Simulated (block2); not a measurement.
**C2HF (fluoroacetylene): DMRG/ANO-RCC-MB**

What is the energy change on altering one bond length of C2HF (fluoroacetylene) at DMRG/ANO-RCC-MB? Input form: a Python script.

Program for the calculation: block2 0.5.4.

4 further runs of the same task are left out: 4 that didn't finish. Runs told in other sessions of the task aren't counted.

### 1 The system as given

The species is C2HF (4 atoms), meant as a singlet with charge 0. As SMILES, `C#CF`. The shape is that of a GFN2-xTB optimisation.

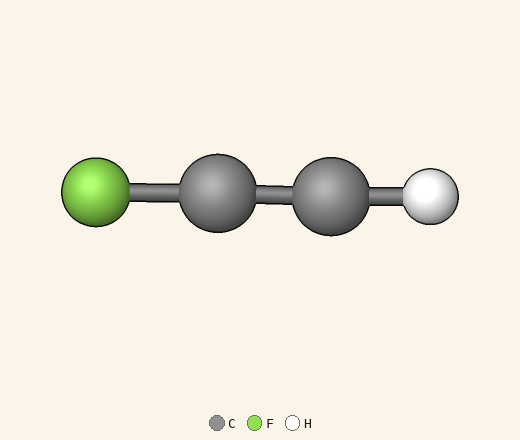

Viewed from a chosen angle; carbon grey, fluorine green, hydrogen white.

### 2 The energy at DMRG/ANO-RCC-MB

The input, mol.xyz:

```xyz
4
C2HF
C     -0.371340     0.450560    -0.298270
C      0.301510    -0.370980     0.244360
F      1.014170    -1.273690     0.813840
H     -0.944340     1.194110    -0.759930
```

The input, dmrg.py:

```python
import numpy as np
from pyscf import cc, dft, gto, mcscf, mp, scf
from pyblock2._pyscf.ao2mo import integrals as itg
from pyblock2.driver.core import DMRGDriver, SymmetryTypes

mol = gto.M(atom="mol.xyz", basis="ano-rcc-mb", verbose=4)
print("basis functions = %d" % (mol.nao))
mf = scf.RHF(mol)
mf.conv_tol = 1e-10
mf.max_cycle = 200
mf.kernel()
if not mf.converged:
    mf = mf.newton().run(mf.mo_coeff, mf.mo_occ)
print(f"SCF energy = {mf.e_tot:.10f}")
ref = mf
pt = mp.MP2(ref, frozen=3).run()
mycc = cc.CCSD(ref, frozen=3)
mycc.max_cycle = 150
mycc.kernel()
print("E(MP2) = %.10f" % (pt.e_tot))
if mycc.converged:
    print("E(CCSD) = %.10f" % (mycc.e_tot))
    print("CCSD(T) total energy = %.10f" % (mycc.e_tot + mycc.ccsd_t()))
    print(f"T1 diagnostic = {mycc.get_t1_diagnostic():.4f}")
ks = dft.RKS(mol, xc="wb97x").set(conv_tol=1e-9, verbose=3).run()
if ks.converged:
    print("E(wB97X) = %.8f" % (ks.e_tot))
ks = dft.RKS(mol, xc="pbe").set(conv_tol=1e-9, verbose=3).run()
if ks.converged:
    print("E(PBE) = %.8f" % (ks.e_tot))
ks = dft.RKS(mol, xc="camb3lyp").set(conv_tol=1e-9, verbose=3).run()
if ks.converged:
    print("E(CAM-B3LYP) = %.8f" % (ks.e_tot))
ks = dft.RKS(mol, xc="lda,vwn5").set(conv_tol=1e-9, verbose=3).run()
if ks.converged:
    print("E(SVWN5) = %.8f" % (ks.e_tot))
occ_no, mo = mcscf.addons.make_natural_orbitals(mp.MP2(mf, frozen=3).run())
mf.mo_coeff = mo
ncas, n_elec, spin, ecore, h1e, g2e, orb_sym = itg.get_rhf_integrals(mf, ncore=3, ncas=13, pg_symm=False, g2e_symm=1)
drv = DMRGDriver(scratch="./tmp", symm_type=SymmetryTypes.SU2, stack_mem=1500 << 20, n_threads=1)
idx = drv.orbital_reordering(h1e, g2e, method="fiedler")
print("orbital order:", idx.tolist())
h1e = h1e[np.ix_(idx, idx)]
g2e = g2e[np.ix_(idx, idx, idx, idx)]
orb_sym = np.array(orb_sym)[idx]
drv.initialize_system(n_sites=ncas, n_elec=n_elec, spin=spin, orb_sym=orb_sym)
mpo = drv.get_qc_mpo(h1e=h1e, g2e=g2e, ecore=ecore, iprint=1)
occs = np.array([1.9] * 8 + [0.1] * 5)[idx]
mps = drv.get_random_mps(tag="GS", bond_dim=12, nroots=1, occs=occs)
bond_dims = [12] * 2 + [25] * 2 + [50] * 3 + [100] * 4
noises = [0.001] * 2 + [0.0001] * 2 + [0.0001] * 3 + [1e-05] * 4 + [0]
thrds = [1e-08] * 11
e = drv.dmrg(mpo, mps, n_sweeps=17, tol=1e-06, bond_dims=bond_dims, noises=noises, thrds=thrds, iprint=2)
ms, dws, es = drv.get_dmrg_results()
print("max discarded weight = %.3e" % (dws[-1]))
print("E(final) = %.10f" % (e))
dm1 = drv.get_1pdm(mps)
print("natural occupations =", np.round(np.linalg.eigvalsh(dm1)[::-1], 5).tolist())
c_act = mf.mo_coeff[:, 3:16][:, idx]
dm_ao = c_act @ dm1 @ c_act.T + 2 * mf.mo_coeff[:, :3] @ mf.mo_coeff[:, :3].T
print("dipole / D =", np.round(scf.hf.dip_moment(mol, dm_ao, verbose=0), 4).tolist())
print(f"largest bipartite entropy = {max(drv.get_bipartite_entanglement(mps)):.4f}")
csf, coef = drv.get_csf_coefficients(mps, cutoff=0.08, iprint=1)
print("leading coefficient squared = %.4f" % (np.max(np.abs(coef)) ** 2))
ci = mcscf.CASCI(mf, 13, (8, 8))
ci.fix_spin_(ss=0)
ci.fcisolver.conv_tol = 1e-10
ci.fcisolver.max_cycle = 200
ci.kernel()
print(f"E(FCI) = {ci.e_tot:.10f}")
```

The run is started by

```console
python dmrg.py
```

The log of the run:

```text
[INPUT] verbose = 4
[INPUT] num. atoms = 4
[INPUT] num. electrons = 22
[INPUT] charge = 0
[INPUT] spin (= nelec alpha-beta = 2S) = 0
[INPUT] symmetry False subgroup None
[INPUT] Mole.unit = angstrom
[INPUT] Symbol           X                Y                Z      unit          X                Y                Z       unit  Magmom
[INPUT]  1 C     -0.371340000000   0.450560000000  -0.298270000000 AA   -0.701730899096   0.851435002684  -0.563648611174 Bohr   0.0
[INPUT]  2 C      0.301510000000  -0.370980000000   0.244360000000 AA    0.569771323818  -0.701050597691   0.461773475799 Bohr   0.0
[INPUT]  3 F      1.014170000000  -1.273690000000   0.813840000000 AA    1.916503543750  -2.406925267597   1.537934709216 Bohr   0.0
[INPUT]  4 H     -0.944340000000   1.194110000000  -0.759930000000 AA   -1.784543968472   2.256540862604  -1.436059573841 Bohr   0.0

nuclear repulsion = 55.588718714467
number of shells = 7
number of NR pGTOs = 131
number of NR cGTOs = 16
basis = ano-rcc-mb
ecp = {}
CPU time:         0.59
basis functions = 16

******** <class 'pyscf.scf.hf.RHF'> ********
method = RHF
initial guess = minao
damping factor = 0
level_shift factor = 0
DIIS = <class 'pyscf.scf.diis.CDIIS'>
diis_start_cycle = 1
diis_space = 8
diis_damp = 0
SCF conv_tol = 1e-10
SCF conv_tol_grad = None
SCF max_cycles = 200
direct_scf = True
direct_scf_tol = 1e-13
chkfile to save SCF result = tmpfz6zqfm8
max_memory 1800 MB (current use 121 MB)
Set gradient conv threshold to 1e-05
Initial guess from minao.
init E= -176.235207044797
  HOMO = -0.274612517318172  LUMO = 0.205392859654459  gap/eV = 13.06161
cycle= 1 E= -175.453530342227  delta_E= 0.782  |g|= 0.344  |ddm|= 3.05
  HOMO = -0.502640039387919  LUMO = 0.193449040785537  gap/eV = 18.94155
cycle= 2 E= -175.487161137821  delta_E= -0.0336  |g|= 0.183  |ddm|= 0.607
  HOMO = -0.494604349027904  LUMO = 0.20835873756162  gap/eV = 19.12860
cycle= 3 E= -175.496094890265  delta_E= -0.00893  |g|= 0.0478  |ddm|= 0.251
  HOMO = -0.488029359310875  LUMO = 0.218524928680593  gap/eV = 19.22632
cycle= 4 E= -175.497098304217  delta_E= -0.001  |g|= 0.0124  |ddm|= 0.0908
  HOMO = -0.489451390508284  LUMO = 0.217216305310179  gap/eV = 19.22941
cycle= 5 E= -175.497159720781  delta_E= -6.14e-05  |g|= 0.0026  |ddm|= 0.0229
  HOMO = -0.489357416041136  LUMO = 0.217411116701845  gap/eV = 19.23215
cycle= 6 E= -175.497163321431  delta_E= -3.6e-06  |g|= 0.000169  |ddm|= 0.00697
  HOMO = -0.489386970467965  LUMO = 0.217420510400223  gap/eV = 19.23321
cycle= 7 E= -175.497163338467  delta_E= -1.7e-08  |g|= 2.74e-05  |ddm|= 0.000445
  HOMO = -0.489379357898823  LUMO = 0.217426050622567  gap/eV = 19.23315
cycle= 8 E= -175.497163338856  delta_E= -3.89e-10  |g|= 7.46e-06  |ddm|= 6.46e-05
  HOMO = -0.489380094059818  LUMO = 0.217426166538455  gap/eV = 19.23318
cycle= 9 E= -175.497163338879  delta_E= -2.33e-11  |g|= 1e-06  |ddm|= 1.59e-05
  HOMO = -0.489380053619564  LUMO = 0.217426100432889  gap/eV = 19.23318
Extra cycle  E= -175.497163338879  delta_E= -5.4e-13  |g|= 5.24e-07  |ddm|= 2.29e-06
converged SCF energy = -175.497163338879
SCF energy = -175.4971633389

******** <class 'pyscf.mp.mp2.RMP2'> ********
nocc = 8, nmo = 13
frozen orbitals 3
max_memory 1800 MB (current use 128 MB)
E(RMP2) = -175.639466099721  E_corr = -0.142302760841737
E(SCS-RMP2) = -175.6408415839  E_corr = -0.143678245021128
E_corr(same-spin) = -0.0312520015257189
E_corr(oppo-spin) = -0.111050759316018

******** <class 'pyscf.cc.ccsd.CCSD'> ********
CC2 = 0
CCSD nocc = 8, nmo = 13
frozen orbitals 3
max_cycle = 150
direct = 0
conv_tol = 1e-07
conv_tol_normt = 1e-05
diis_space = 6
diis_start_cycle = 0
diis_start_energy_diff = 1e+09
max_memory 1800 MB (current use 128 MB)
Init t2, MP2 energy = -175.639466099242  E_corr(MP2) -0.142302760362622
Init E_corr(CCSD) = -0.142302760362745
cycle = 1  E_corr(CCSD) = -0.15081508208337  dE = -0.00851232172  norm(t1,t2) = 0.0431291
cycle = 2  E_corr(CCSD) = -0.156821709075586  dE = -0.00600662699  norm(t1,t2) = 0.019193
cycle = 3  E_corr(CCSD) = -0.159307577338205  dE = -0.00248586826  norm(t1,t2) = 0.0102047
cycle = 4  E_corr(CCSD) = -0.161001381944656  dE = -0.00169380461  norm(t1,t2) = 0.00487775
cycle = 5  E_corr(CCSD) = -0.161043140435837  dE = -4.17584912e-05  norm(t1,t2) = 0.00132786
cycle = 6  E_corr(CCSD) = -0.161033171156057  dE = 9.96927978e-06  norm(t1,t2) = 0.000146505
cycle = 7  E_corr(CCSD) = -0.161036500617505  dE = -3.32946145e-06  norm(t1,t2) = 5.64708e-05
cycle = 8  E_corr(CCSD) = -0.161038386984564  dE = -1.88636706e-06  norm(t1,t2) = 1.43837e-05
cycle = 9  E_corr(CCSD) = -0.161038185893958  dE = 2.01090606e-07  norm(t1,t2) = 4.4038e-06
cycle = 10  E_corr(CCSD) = -0.161038067262119  dE = 1.18631838e-07  norm(t1,t2) = 1.05032e-06
cycle = 11  E_corr(CCSD) = -0.161037995338682  dE = 7.19234375e-08  norm(t1,t2) = 3.1299e-07
CCSD converged
E(CCSD) = -175.658201334218  E_corr = -0.161037995338682
E(MP2) = -175.6394660997
E(CCSD) = -175.6582013342
CCSD(T) correction = -0.00260820789481601
CCSD(T) total energy = -175.6608095421
T1 diagnostic = 0.0073
radial grids:
    Treutler-Ahlrichs [JCP 102, 346 (1995); DOI:10.1063/1.469408] (M4) radial grids

becke partition: Becke, JCP 88, 2547 (1988); DOI:10.1063/1.454033
pruning grids: <function nwchem_prune at 0xe05423104180>
grids dens level: 3
symmetrized grids: False
atomic radii adjust function: <function treutler_atomic_radii_adjust at 0xe05423104680>
tot grids = 52312
converged SCF energy = -176.365772281715
E(wB97X) = -176.36577228
radial grids:
    Treutler-Ahlrichs [JCP 102, 346 (1995); DOI:10.1063/1.469408] (M4) radial grids

becke partition: Becke, JCP 88, 2547 (1988); DOI:10.1063/1.454033
[... 16 lines left out ...]
converged SCF energy = -176.343042007235
[... 61 lines left out ...]
 --> Site =    1-   2 .. Mmps =    6 Ndav =   5 E =   -175.4989358927 Error = 0.00e+00 FLOPS = 1.79e+08 Tdav = 0.00 T = 0.00
[... 4 lines left out ...]
 --> Site =    6-   7 .. Mmps =   12 Ndav =   5 E =   -175.5637453931 Error = 2.65e-07 FLOPS = 2.30e+08 Tdav = 0.00 T = 0.03
[... 4 lines left out ...]
 --> Site =   11-  12 .. Mmps =   12 Ndav =   5 E =   -175.5852743786 Error = 4.13e-20 FLOPS = 4.29e+07 Tdav = 0.00 T = 0.00
[... 13 lines left out ...]
 <-- Site =    7-   8 .. Mmps =   12 Ndav =   5 E =   -175.5857579939 Error = 3.02e-05 FLOPS = 9.65e+08 Tdav = 0.00 T = 0.01
[... 4 lines left out ...]
 <-- Site =    2-   3 .. Mmps =   12 Ndav =   5 E =   -175.6083354809 Error = 1.11e-05 FLOPS = 5.58e+08 Tdav = 0.00 T = 0.01
[... 13 lines left out ...]
 --> Site =    2-   3 .. Mmps =   25 Ndav =   4 E =   -175.6094511666 Error = 4.39e-09 FLOPS = 5.79e+08 Tdav = 0.00 T = 0.01
[... 4 lines left out ...]
 --> Site =    7-   8 .. Mmps =   25 Ndav =   7 E =   -175.6345625433 Error = 1.76e-05 FLOPS = 1.87e+09 Tdav = 0.00 T = 0.03
[... 13 lines left out ...]
 <-- Site =   11-  12 .. Mmps =    3 Ndav =   1 E =   -175.6366715665 Error = 0.00e+00 FLOPS = 9.76e+07 Tdav = 0.00 T = 0.00
[... 4 lines left out ...]
 <-- Site =    6-   7 .. Mmps =   25 Ndav =   7 E =   -175.6388021932 Error = 7.95e-05 FLOPS = 2.42e+09 Tdav = 0.01 T = 0.08
[... 4 lines left out ...]
 <-- Site =    1-   2 .. Mmps =   25 Ndav =   2 E =   -175.6475837202 Error = 1.87e-08 FLOPS = 5.86e+08 Tdav = 0.00 T = 0.01
[... 13 lines left out ...]
 --> Site =    3-   4 .. Mmps =   50 Ndav =   6 E =   -175.6481448013 Error = 7.26e-06 FLOPS = 2.53e+09 Tdav = 0.01 T = 0.03
[... 4 lines left out ...]
 --> Site =    8-   9 .. Mmps =   50 Ndav =   6 E =   -175.6541015582 Error = 2.55e-07 FLOPS = 2.70e+09 Tdav = 0.01 T = 0.04
[... 13 lines left out ...]
 <-- Site =   10-  11 .. Mmps =   10 Ndav =   1 E =   -175.6541027402 Error = 0.00e+00 FLOPS = 8.14e+08 Tdav = 0.00 T = 0.01
[... 4 lines left out ...]
 <-- Site =    5-   6 .. Mmps =   50 Ndav =   7 E =   -175.6543128491 Error = 1.38e-05 FLOPS = 3.42e+09 Tdav = 0.06 T = 0.21
[... 4 lines left out ...]
 <-- Site =    0-   1 .. Mmps =   29 Ndav =   1 E =   -175.6585248180 Error = 2.29e-21 FLOPS = 2.67e+08 Tdav = 0.00 T = 0.01
[... 13 lines left out ...]
 --> Site =    4-   5 .. Mmps =   50 Ndav =   6 E =   -175.6589179704 Error = 5.16e-05 FLOPS = 3.44e+09 Tdav = 0.04 T = 0.09
[... 4 lines left out ...]
 --> Site =    9-  10 .. Mmps =   50 Ndav =   2 E =   -175.6588309169 Error = 1.54e-09 FLOPS = 1.67e+09 Tdav = 0.00 T = 0.02
[... 13 lines left out ...]
 <-- Site =    9-  10 .. Mmps =   31 Ndav =   1 E =   -175.6588309163 Error = 0.00e+00 FLOPS = 1.50e+09 Tdav = 0.00 T = 0.02
[... 4 lines left out ...]
 <-- Site =    4-   5 .. Mmps =  100 Ndav =   7 E =   -175.6599680853 Error = 2.37e-06 FLOPS = 3.83e+09 Tdav = 0.11 T = 0.21
[... 13 lines left out ...]
 --> Site =    0-   1 .. Mmps =    3 Ndav =   1 E =   -175.6610680020 Error = 0.00e+00 FLOPS = 5.28e+08 Tdav = 0.00 T = 0.00
[... 4 lines left out ...]
 --> Site =    5-   6 .. Mmps =  100 Ndav =   6 E =   -175.6615217269 Error = 8.07e-06 FLOPS = 4.28e+09 Tdav = 0.31 T = 0.67
[... 4 lines left out ...]
 --> Site =   10-  11 .. Mmps =  100 Ndav =   1 E =   -175.6617873865 Error = 5.44e-19 FLOPS = 1.25e+09 Tdav = 0.00 T = 0.03
[... 13 lines left out ...]
 <-- Site =    8-   9 .. Mmps =  100 Ndav =   2 E =   -175.6617873924 Error = 1.51e-13 FLOPS = 3.29e+09 Tdav = 0.01 T = 0.07
[... 4 lines left out ...]
 <-- Site =    3-   4 .. Mmps =  100 Ndav =   5 E =   -175.6619007958 Error = 7.36e-06 FLOPS = 3.66e+09 Tdav = 0.04 T = 0.11
[... 13 lines left out ...]
 --> Site =    1-   2 .. Mmps =   10 Ndav =   1 E =   -175.6618754190 Error = 0.00e+00 FLOPS = 1.24e+09 Tdav = 0.00 T = 0.02
[... 4 lines left out ...]
 --> Site =    6-   7 .. Mmps =  100 Ndav =   5 E =   -175.6619430306 Error = 1.38e-05 FLOPS = 4.27e+09 Tdav = 0.27 T = 0.66
 --> Site =    7-   8 .. Mmps =  100 Ndav =   4 E =   -175.6618923174 Error = 9.23e-07 FLOPS = 4.01e+09 Tdav = 0.09 T = 0.24
 --> Site =    8-   9 .. Mmps =  100 Ndav =   3 E =   -175.6618876227 Error = 5.84e-09 FLOPS = 3.33e+09 Tdav = 0.02 T = 0.09
 --> Site =    9-  10 .. Mmps =  100 Ndav =   1 E =   -175.6618876170 Error = 1.74e-11 FLOPS = 2.13e+09 Tdav = 0.00 T = 0.05
 --> Site =   10-  11 .. Mmps =  100 Ndav =   1 E =   -175.6618876170 Error = 3.47e-19 FLOPS = 1.32e+09 Tdav = 0.00 T = 0.03
 --> Site =   11-  12 .. Mmps =   55 Ndav =   1 E =   -175.6618876170 Error = 8.30e-21 FLOPS = 5.80e+08 Tdav = 0.00 T = 0.02
[... 8 lines left out ...]
Sweep =   11 | Direction = backward | Bond dimension =  100 | Noise =  0.00e+00 | Dav threshold =  1.00e-07
 <-- Site =   11-  12 .. Mmps =    3 Ndav =   1 E =   -175.6618876170 Error = 0.00e+00 FLOPS = 4.89e+08 Tdav = 0.00 T = 0.00
 <-- Site =   10-  11 .. Mmps =   10 Ndav =   1 E =   -175.6618876170 Error = 0.00e+00 FLOPS = 1.30e+09 Tdav = 0.00 T = 0.02
 <-- Site =    9-  10 .. Mmps =   33 Ndav =   1 E =   -175.6618876170 Error = 0.00e+00 FLOPS = 2.04e+09 Tdav = 0.00 T = 0.03
 <-- Site =    8-   9 .. Mmps =   69 Ndav =   1 E =   -175.6618876170 Error = 2.51e-23 FLOPS = 3.19e+09 Tdav = 0.01 T = 0.06
 <-- Site =    7-   8 .. Mmps =  100 Ndav =   3 E =   -175.6618921261 Error = 7.18e-07 FLOPS = 3.98e+09 Tdav = 0.06 T = 0.15
 <-- Site =    6-   7 .. Mmps =  100 Ndav =   4 E =   -175.6619440615 Error = 1.32e-05 FLOPS = 4.29e+09 Tdav = 0.22 T = 0.57
 <-- Site =    5-   6 .. Mmps =  100 Ndav =   4 E =   -175.6619300147 Error = 9.01e-06 FLOPS = 4.22e+09 Tdav = 0.21 T = 0.58
 <-- Site =    4-   5 .. Mmps =  100 Ndav =   4 E =   -175.6619786608 Error = 2.26e-05 FLOPS = 4.09e+09 Tdav = 0.14 T = 0.27
 <-- Site =    3-   4 .. Mmps =  100 Ndav =   4 E =   -175.6619191453 Error = 4.70e-06 FLOPS = 3.62e+09 Tdav = 0.03 T = 0.10
 <-- Site =    2-   3 .. Mmps =   97 Ndav =   2 E =   -175.6618971222 Error = 1.28e-19 FLOPS = 2.32e+09 Tdav = 0.00 T = 0.05
 <-- Site =    1-   2 .. Mmps =   66 Ndav =   1 E =   -175.6618971222 Error = 4.86e-20 FLOPS = 1.34e+09 Tdav = 0.00 T = 0.03
 <-- Site =    0-   1 .. Mmps =   40 Ndav =   1 E =   -175.6618971222 Error = 4.66e-21 FLOPS = 3.86e+08 Tdav = 0.00 T = 0.01
Time elapsed =     13.017 | E =    -175.6619786608 | DE = -1.78e-05 | DW = 2.26414e-05
Time sweep =        1.877 | 2.54 GFLOP/SWP
 | Dmem = 1.92 MB (11%) | Imem = 111 KB (97%) | Hmem = 42.1 MB | Wmem = 109 KB | Pmem = 0 B
 | Tread = 0.011 | Twrite = 0.013 | Tfpread = 0.010 | Tfpwrite = 0.010 | Tmporead = 0.000
 | data = 8.45 MB | cpsd = 6.53 MB | Tasync = 0.000
 | Trot = 0.081 | Tctr = 0.000 | Tint = 0.001 | Tmid = 0.000 | Tdctr = 0.001 | Tdiag = 0.009 | Tinfo = 0.011
 | Teff = 1.080 | Tprt = 0.000 | Teig = 0.660 | Tblk = 1.768 | Tmve = 0.108 | Tdm = 0.001 | Tsplt = 0.010 | Tsvd = 0.000 | Torth = 0.000

Sweep =   12 | Direction =  forward | Bond dimension =  100 | Noise =  0.00e+00 | Dav threshold =  1.00e-07
 --> Site =    0-   1 .. Mmps =    3 Ndav =   1 E =   -175.6618971222 Error = 0.00e+00 FLOPS = 4.09e+08 Tdav = 0.00 T = 0.00
 --> Site =    1-   2 .. Mmps =   10 Ndav =   1 E =   -175.6618971222 Error = 0.00e+00 FLOPS = 1.39e+09 Tdav = 0.00 T = 0.02
 --> Site =    2-   3 .. Mmps =   35 Ndav =   1 E =   -175.6618971222 Error = 0.00e+00 FLOPS = 2.16e+09 Tdav = 0.00 T = 0.04
 --> Site =    3-   4 .. Mmps =  100 Ndav =   4 E =   -175.6619191473 Error = 4.70e-06 FLOPS = 3.60e+09 Tdav = 0.03 T = 0.09
 --> Site =    4-   5 .. Mmps =  100 Ndav =   4 E =   -175.6619786961 Error = 2.27e-05 FLOPS = 4.17e+09 Tdav = 0.13 T = 0.24
 --> Site =    5-   6 .. Mmps =  100 Ndav =   4 E =   -175.6619325444 Error = 9.18e-06 FLOPS = 4.23e+09 Tdav = 0.21 T = 0.56
 --> Site =    6-   7 .. Mmps =  100 Ndav =   4 E =   -175.6619559818 Error = 1.34e-05 FLOPS = 4.33e+09 Tdav = 0.21 T = 0.59
 --> Site =    7-   8 .. Mmps =  100 Ndav =   3 E =   -175.6619031932 Error = 8.01e-07 FLOPS = 4.00e+09 Tdav = 0.06 T = 0.18
 --> Site =    8-   9 .. Mmps =  100 Ndav =   2 E =   -175.6618986489 Error = 1.14e-17 FLOPS = 3.27e+09 Tdav = 0.01 T = 0.08
 --> Site =    9-  10 .. Mmps =   93 Ndav =   1 E =   -175.6618986489 Error = 4.69e-20 FLOPS = 2.14e+09 Tdav = 0.00 T = 0.05
 --> Site =   10-  11 .. Mmps =   47 Ndav =   1 E =   -175.6618986489 Error = 3.20e-21 FLOPS = 1.12e+09 Tdav = 0.00 T = 0.03
 --> Site =   11-  12 .. Mmps =   21 Ndav =   1 E =   -175.6618986489 Error = 6.93e-21 FLOPS = 2.26e+08 Tdav = 0.00 T = 0.01
Time elapsed =     14.909 | E =    -175.6619786961 | DE = -3.54e-08 | DW = 2.26615e-05
Time sweep =        1.892 | 2.56 GFLOP/SWP
 | Dmem = 1.92 MB (11%) | Imem = 111 KB (97%) | Hmem = 41.9 MB | Wmem = 109 KB | Pmem = 0 B
 | Tread = 0.021 | Twrite = 0.013 | Tfpread = 0.019 | Tfpwrite = 0.010 | Tmporead = 0.000
 | data = 8.65 MB | cpsd = 6.65 MB | Tasync = 0.000
 | Trot = 0.078 | Tctr = 0.001 | Tint = 0.001 | Tmid = 0.000 | Tdctr = 0.012 | Tdiag = 0.010 | Tinfo = 0.028
 | Teff = 1.081 | Tprt = 0.000 | Teig = 0.659 | Tblk = 1.767 | Tmve = 0.123 | Tdm = 0.001 | Tsplt = 0.011 | Tsvd = 0.000 | Torth = 0.000

max discarded weight = 2.266e-05
E(final) = -175.6619786961
natural occupations = [1.99927, 1.99445, 1.99433, 1.98239, 1.9807, 1.9745, 1.92944, 1.92936, 0.07521, 0.0752, 0.03634, 0.01966, 0.00916]
dipole / D = [-0.6262, 0.8176, -0.5017]
largest bipartite entropy = 0.5079
mps center changed (temporarily)
DTRIE T =      0.001
Number of CSF =          4 (cutoff =      0.08)
Sum of weights of included CSF =    0.942961133418246

CSF          0 2022000022222  =   -0.946601936763935
CSF          1 2002200022222  =    0.129118408731599
CSF          2 2020020022222  =    0.128909844407876
CSF          3 20+-+-0022222  =    0.116690167856462
leading coefficient squared = 0.8961

******** <class 'pyscf.mcscf.casci.CASCI'> ********
CAS (8e+8e, 13o), ncore = 3, nvir = 0
natorb = False
canonicalization = True
sorting_mo_energy = False
max_memory 1800 MB (current use 305 MB)
******** <class 'pyscf.fci.addons.SpinPenaltyFCISolver'> ********
max. cycles = 200
conv_tol = 1e-10
davidson only = True
linear dependence = 1e-12
level shift = 0.001
max iter space = 12
max_memory 1800 MB
nroots = 1
pspace_size = 400
spin = None
Density matrix diagonal elements [1.99921408 1.99366586 1.99366412 1.98079928 1.97844724 1.97749761
 1.92922047 1.92917433 0.07610704 0.076054   0.03586126 0.01926397
 0.01103076]
CASCI converged
CASCI E = -175.662319274498  E(CI) = -64.1271317324172  S^2 = 0.0000000
E(FCI) = -175.6623192745
```

Wall time 78 s (1 thread of Arm Neoverse V2, shared host); peak memory 0.61 GiB.

[end of part 1 of 2]
